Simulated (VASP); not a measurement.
# How strain moves the gap of TiO2 (Anatase)

Aim: follow the gap and pressure of TiO2 (Anatase) through compression, expansion and shear. All runs use PBE. Left out of this account: 1 further run (self-consistent run: a reference on another mesh). The start is a cell from a database of measured crystal structures.

Calculated with VASP 6.6.1; PBE; plane waves and PAW (Ti_sv, O).

## (1) Set-up

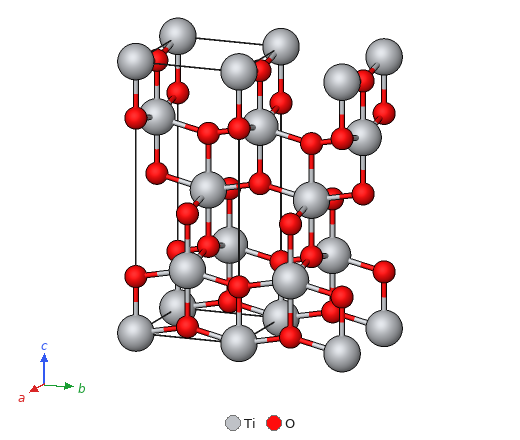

The starting structure, seen slightly off an axis (titanium light grey, oxygen red). 1×2×1 cells are drawn. This picture shows the conventional cell, with its axes. Some periodic images of atoms are drawn too.

## (2) Bands, cell as listed

The mesh alone shows little of the dispersion and can miss band extrema, so KPOINTS_OPT adds a path through the symmetry points after the self-consistent cycle. PBE, the usual starting point, adds the gradient of the density.

File INCAR:

```
SYSTEM = TiO2
PREC = Accurate
ENCUT = 520
EDIFF = 1E-06
NELM = 100
ISMEAR = -1
SIGMA = 0.05
LREAL = .FALSE.
ALGO = Normal
GGA = PE
NBANDS = 40
LASPH = .TRUE.
LORBIT = 11
LWAVE = .FALSE.
LCHARG = .FALSE.
KPAR = 4
```

File POSCAR:

```
TiO2
1.0
   -3.7842000000      0.0000000000      0.0000000000
    0.0000000000      3.7842000000      0.0000000000
    1.8921000000     -1.8921000000     -4.7573000000
Ti O
2 4
Direct
    0.0000000000      0.0000000000      0.0000000000
    0.7500000000      0.2500000000      0.5000000000
    0.7919000000      0.7919000000      0.5838000000
    0.5419000000      0.0419000000      0.0838000000
    0.9581000000      0.4581000000      0.9162000000
    0.2081000000      0.2081000000      0.4162000000
```

File KPOINTS:

```
Automatic mesh
0
Gamma
7 7 7
0 0 0
```

File KPOINTS_OPT:

```
Line mode
16
Line-mode
Reciprocal
  0.00000000   0.00000000   0.00000000 GAMMA
  0.50000000   0.50000000  -0.50000000 X

  0.50000000   0.50000000  -0.50000000 X
  0.57909283   0.42090717  -0.50000000 Y

  0.57909283   0.42090717  -0.50000000 Y
  0.57909283   0.00000000  -0.28954641 S

  0.57909283   0.00000000  -0.28954641 S
  0.00000000   0.00000000   0.00000000 GAMMA

  0.00000000   0.00000000   0.00000000 GAMMA
  0.00000000   0.00000000   0.50000000 Z

  0.00000000   0.00000000   0.50000000 Z
  0.42090717   0.00000000   0.28954641 S1

  0.42090717   0.00000000   0.28954641 S1
  0.50000000   0.00000000   0.00000000 N

  0.50000000   0.00000000   0.00000000 N
  0.50000000   0.50000000  -0.25000000 P

  0.50000000   0.50000000  -0.25000000 P
  0.42090717   0.42090717   0.07909283 Y1

  0.42090717   0.42090717   0.07909283 Y1
  0.00000000   0.00000000   0.50000000 Z

  0.50000000   0.50000000  -0.50000000 X
  0.50000000   0.50000000  -0.25000000 P
```

The projector-augmented-wave data sets are Ti_sv and O (PBE family, release 64).

Run with:

```bash
$ mpirun -np 4 vasp_std
```

What it wrote:

```text
[banner, memory and clock lines left out]
running    4 mpi-ranks, on    1 nodes
 distrk:  each k-point on    1 cores,    4 groups
 distr:  one band on    1 cores,    1 groups

 POSCAR found type information on POSCAR TiO
 POSCAR found :  2 types and       6 ions
 LDA part: xc-table for (Slater+PW92), standard interpolation
 POSCAR, INCAR and KPOINTS ok, starting setup
 FFT: planning ... GRIDC
 FFT: planning ... GRID_SOFT
 FFT: planning ... GRID
 WAVECAR not read
 entering main loop
       N       E                     dE             d eps       ncg     rms          rms(c)
DAV:   1     0.631172005427E+03    0.63117E+03   -0.23076E+04  3200   0.139E+03
DAV:   2     0.158243748120E+02   -0.61535E+03   -0.55778E+03  3304   0.438E+02
DAV:   3    -0.662008175882E+02   -0.82025E+02   -0.80374E+02  4288   0.160E+02
DAV:   4    -0.708717707801E+02   -0.46710E+01   -0.46524E+01  4728   0.339E+01
DAV:   5    -0.710162118636E+02   -0.14444E+00   -0.14443E+00  4040   0.446E+00    0.322E+01
DAV:   6    -0.544710190704E+02    0.16545E+02   -0.40662E+01  4200   0.733E+01    0.116E+01
DAV:   7    -0.540334532542E+02    0.43757E+00   -0.77031E+00  3704   0.269E+01    0.100E+01
DAV:   8    -0.539790952045E+02    0.54358E-01   -0.41773E-01  3840   0.396E+00    0.823E+00
DAV:   9    -0.540698456813E+02   -0.90750E-01   -0.76376E-01  4760   0.121E+01    0.441E+00
DAV:  10    -0.538628909268E+02    0.20695E+00   -0.21053E-01  4048   0.477E+00    0.174E+00
DAV:  11    -0.538277540123E+02    0.35137E-01   -0.83583E-02  4536   0.269E+00    0.571E-01
DAV:  12    -0.538265112030E+02    0.12428E-02   -0.11131E-02  3680   0.665E-01    0.467E-01
DAV:  13    -0.538262354671E+02    0.27574E-03   -0.60830E-04  4600   0.336E-01    0.275E-01
DAV:  14    -0.538258562423E+02    0.37922E-03   -0.16352E-03  3744   0.239E-01    0.787E-02
DAV:  15    -0.538258473403E+02    0.89021E-05   -0.65317E-05  3816   0.595E-02    0.375E-02
DAV:  16    -0.538258251304E+02    0.22210E-04   -0.24640E-05  4904   0.631E-02    0.268E-03
DAV:  17    -0.538258256065E+02   -0.47617E-06   -0.28582E-06  3344   0.110E-02
   1 F= -.53825826E+02 E0= -.53825826E+02  d E =-.651222E-10
 Start KPOINTS_OPT (optional k-point list driver)
k-point batch [1-40\176]
       N       E                     dE             ncg
DAV:   1     0.122272151873E+03   -0.57491E+05     3208
DAV:   2    -0.227536715229E+05   -0.22876E+05     3288
DAV:   3    -0.257193553503E+05   -0.29657E+04     4312
DAV:   4    -0.259293474824E+05   -0.20999E+03     4776
DAV:   5    -0.259354164059E+05   -0.60689E+01     3784
DAV:   6    -0.259355083102E+05   -0.91904E-01     4280
DAV:   7    -0.259355101745E+05   -0.18643E-02     3792
DAV:   8    -0.259355102025E+05   -0.28008E-04     3560
DAV:   9    -0.259355102028E+05   -0.35477E-06     2264
[...]
k-point batch [161-176\176]
       N       E                     dE             ncg
DAV:   1     0.346682866560E+05   -0.29019E+05     1280
DAV:   2     0.254927946559E+05   -0.91755E+04     1312
DAV:   3     0.243068571225E+05   -0.11859E+04     1776
DAV:   4     0.242274438353E+05   -0.79413E+02     1776
DAV:   5     0.242249081581E+05   -0.25357E+01     1624
DAV:   6     0.242248814309E+05   -0.26727E-01     1664
DAV:   7     0.242248810576E+05   -0.37335E-03     1592
DAV:   8     0.242248810505E+05   -0.70334E-05     1344
DAV:   9     0.242248810503E+05   -0.17948E-06      992
```

Run time: 2.6 min. Hardware: 4 MPI ranks of AMD EPYC 7R43, shared host; peak memory 0.97 GiB; 10 min of CPU time.

The logs omit lines about the potential files and the build; timing stands in the text.

From OUTCAR (step 2):

```text
ion  position               nearest neighbor table
   1  0.000  0.000  0.000-   4 1.93   4 1.93   5 1.93   5 1.93   6 1.98   3 1.98
   2  0.750  0.250  0.500-   3 1.93   3 1.93   6 1.93   6 1.93   4 1.98   5 1.98
   3  0.792  0.792  0.584-   2 1.93   2 1.93   1 1.98
   4  0.542  0.042  0.084-   1 1.93   1 1.93   2 1.98
   5  0.958  0.458  0.916-   1 1.93   1 1.93   2 1.98
   6  0.208  0.208  0.416-   2 1.93   2 1.93   1 1.98

  LATTYP: Found a body centered tetragonal cell.
 ALAT       =     3.7842000000
 C/A-ratio  =     2.5142962846

 Subroutine GETGRP returns: Found 16 space group operations
 (whereof  8 operations were pure point group operations)

The static configuration has the point symmetry D_2d.
 The point group associated with its full space group is D_4h.

 Found     40 irreducible k-points:

   k-points           NKPTS =     40   k-points in BZ     NKDIM =     40   number of bands    NBANDS=     40

   dimension x,y,z NGX =    28 NGY =   28 NGZ =   42
   dimension x,y,z NGXF=    56 NGYF=   56 NGZF=   84

   ENCUT  =  520.0 eV  38.22 Ry    6.18 a.u.   7.04  7.04 10.15*2*pi/ulx,y,z

   NELECT =      48.0000    total number of electrons

 k-points in reciprocal lattice and weights: Automatic mesh
   0.00000000  0.00000000  0.00000000       0.003
   0.14285714  0.00000000  0.00000000       0.023
   0.28571429  0.00000000  0.00000000       0.023
   0.42857143  0.00000000 -0.00000000       0.023
   0.14285714  0.14285714  0.00000000       0.023
   0.28571429  0.14285714  0.00000000       0.047
   0.42857143  0.14285714  0.00000000       0.047
  -0.42857143  0.14285714  0.00000000       0.047
  -0.28571429  0.14285714 -0.00000000       0.047
[...]
0.00000000  0.00000000  0.42857143       0.006
   0.14285714  0.00000000  0.42857143       0.012

 average (electrostatic) potential at core
       1 -77.1146       2 -77.1146       3 -70.3100       4 -70.3100       5 -70.3100
       6 -70.3100

 E-fermi :   4.4456

 k-point     1 :       0.0000    0.0000    0.0000
  band No.  band energies     occupation
    ...
     20       2.6304      2.00000
     21       2.6414      2.00000
     22       2.6414      2.00000
     23       2.9300      2.00000
     24       2.9300      2.00000
     25       5.5049      0.00000
     26       6.2447      0.00000
     27       7.3838      0.00000
     28       7.3838      0.00000
     29       7.4103      0.00000
    ...

 k-point     2 :       0.1429    0.0000    0.0000
  band No.  band energies     occupation
    ...
     20       2.1991      2.00000
     21       2.4797      2.00000
     22       2.6327      2.00000
     23       2.7002      2.00000
     24       2.9467      2.00000
     25       5.9449      0.00000
     26       6.3249      0.00000
     27       6.9275      0.00000
     28       7.1236      0.00000
     29       7.3306      0.00000
    ...

 k-point     3 :       0.2857    0.0000    0.0000
  band No.  band energies     occupation
    ...
     20       1.6214      2.00000
     21       1.9115      2.00000
     22       2.5788      2.00000
     23       2.6075      2.00000
     24       2.8515      2.00000
     25       6.4190      0.00000
     26       6.7269      0.00000
     27       6.7870      0.00000
     28       6.9903      0.00000
     29       7.2717      0.00000
    ...

  Total        2.3091389      2.3091389      2.8959250      0.0000000      0.0000000      0.0000000
  in kB       54.3065145     54.3065145     68.1065990      0.0000000      0.0000000      0.0000000
  external PRESSURE =      58.9065426 kB  Pullay stress =       0.0000000 kB

  energy-cutoff  :      520.00
  volume of cell :       68.13
      direct lattice vectors                 reciprocal lattice vectors
    -3.784200000  0.000000000  0.000000000    -0.264256646  0.000000000 -0.105101633
     0.000000000  3.784200000  0.000000000     0.000000000  0.264256646 -0.105101633
     1.892100000 -1.892100000 -4.757300000     0.000000000  0.000000000 -0.210203267

 POSITION                                       TOTAL-FORCE (eV/Angst)
 -----------------------------------------------------------------------------------
      0.00000      0.00000      0.00000        -0.000000     -0.000000      0.000000
     -1.89210      0.00000     -2.37865         0.000000      0.000000      0.000000
     -1.89210      1.89210     -2.77731         0.000000      0.000000      0.124750
     -1.89210      0.00000     -0.39866        -0.000000     -0.000000      0.124750
     -1.89210      0.00000     -4.35864        -0.000000      0.000000     -0.124750
      0.00000      0.00000     -1.97999        -0.000000      0.000000     -0.124750
 -----------------------------------------------------------------------------------
    total drift:                               -0.000000      0.000000     -0.000000

  FREE ENERGIE OF THE ION-ELECTRON SYSTEM (eV)
  ---------------------------------------------------
  free  energy   TOTEN  =       -53.8258256065 eV

  energy  without entropy=      -53.8258256065  energy(sigma->0) =      -53.82582561

 total charge
# of ion       s       p       d       tot
------------------------------------------
    1        2.226   6.301   1.753  10.280
    2        2.226   6.301   1.753  10.280
    3        1.573   3.507   0.000   5.080
    4        1.573   3.507   0.000   5.080
    5        1.573   3.507   0.000   5.080
    6        1.573   3.507   0.000   5.080
--------------------------------------------------
tot         10.742  26.631   3.507  40.880

[... 3 further parts left out ...]
```

The cell is typed on its shortest vectors, so the axes of tensors and the coordinates of k-points follow the printed cell and not the standard setting. At this level the cell is under a pressure of 5.9 GPa, so at these settings it is away from equilibrium.

Numbers from this step:

```yaml
scf_cycles: 17
electrons: 48
bands: 40
irreducible_k_points: 40
symmetry_operations: 16
free_energy_toten: -53.8258 eV
fermi_energy: 4.446 eV
pressure: 5.891 GPa
metallic: no
least_gap_on_mesh_and_path: 2.095 eV
least_direct_gap_on_mesh_and_path: 2.440 eV
valence_top_at_k: 0.4333, 0.4333, -0.4333
conduction_bottom_at_k: 0, 0, 0
least_direct_gap_at_k: 0, 0, 0.2667
```

The electronic bands at the labelled points (eV, zero at the valence-band top; v1 is the highest filled band, c1 the lowest empty one):

```csv
point,v4,v3,v2,v1,c1,c2,c3,c4
Γ,-0.77,-0.77,-0.48,-0.48,2.10,2.84,3.97,3.97
X,-2.07,-2.07,-0.05,-0.05,3.33,3.33,3.80,3.80
Y,-1.91,-1.91,-0.09,-0.09,3.30,3.30,3.75,3.75
S,-1.20,-0.94,-0.91,-0.83,3.20,3.46,3.56,3.60
Γ,-0.77,-0.77,-0.48,-0.48,2.10,2.84,3.97,3.97
Z,-1.27,-1.27,-0.13,-0.13,2.45,2.45,3.76,3.76
S1,-1.20,-0.94,-0.91,-0.83,3.20,3.46,3.56,3.60
N,-1.97,-0.96,-0.85,-0.65,3.22,3.54,3.55,3.65
P,-1.60,-1.60,-0.25,-0.25,3.56,3.56,3.59,3.59
Y1,-1.91,-1.91,-0.09,-0.09,3.30,3.30,3.75,3.75
Z,-1.27,-1.27,-0.13,-0.13,2.45,2.45,3.76,3.76
jump to X,-2.07,-2.07,-0.05,-0.05,3.33,3.33,3.80,3.80
P,-1.60,-1.60,-0.25,-0.25,3.56,3.56,3.59,3.59
```

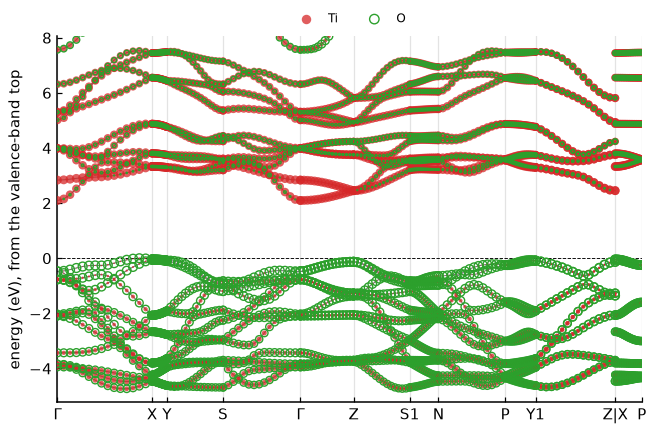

Electronic bands along the path; dots are coloured as in the legend, and their area grows with the weight.

Force by atom:

```csv
atom,x (eV/Å),y (eV/Å),z (eV/Å),size
Ti1,0.000,0.000,0.000,0.000
Ti2,0.000,0.000,0.000,0.000
O3,0.000,0.000,0.125,0.125
O4,0.000,0.000,0.125,0.125
O5,0.000,0.000,-0.125,0.125
O6,0.000,0.000,-0.125,0.125
```

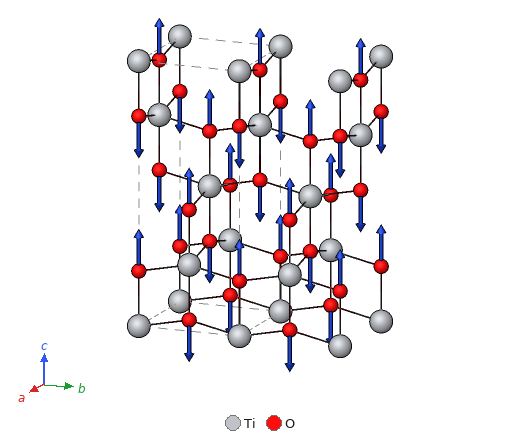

Force as arrows, the longest 0.125 eV/Å. 1×2×1 conventional cells are drawn. Some periodic images of atoms are drawn too.

The gap is 2.10 eV, indirect.

(Continued in part 2 of 4.)

[Lines on the potential files, build, host, timing and source positions are cut from VASP's logs without a mark.]

[Logs are printed without paths, hosts, clocks, repeated set-up lines and the standing remarks that a program may print on its own settings, such as how far it seeks lower states.]

[Hosts, paths, dates, database ids (printed as entryN), source tags and the programs' standing remarks are cut or masked in the printed files.]

[A measured line is paired with the nearest computed mode of its activity, which favours agreement.]

[In band tables of VASP the shares of atoms and orbitals are scaled to a sum of 1 inside the atoms' spheres.]
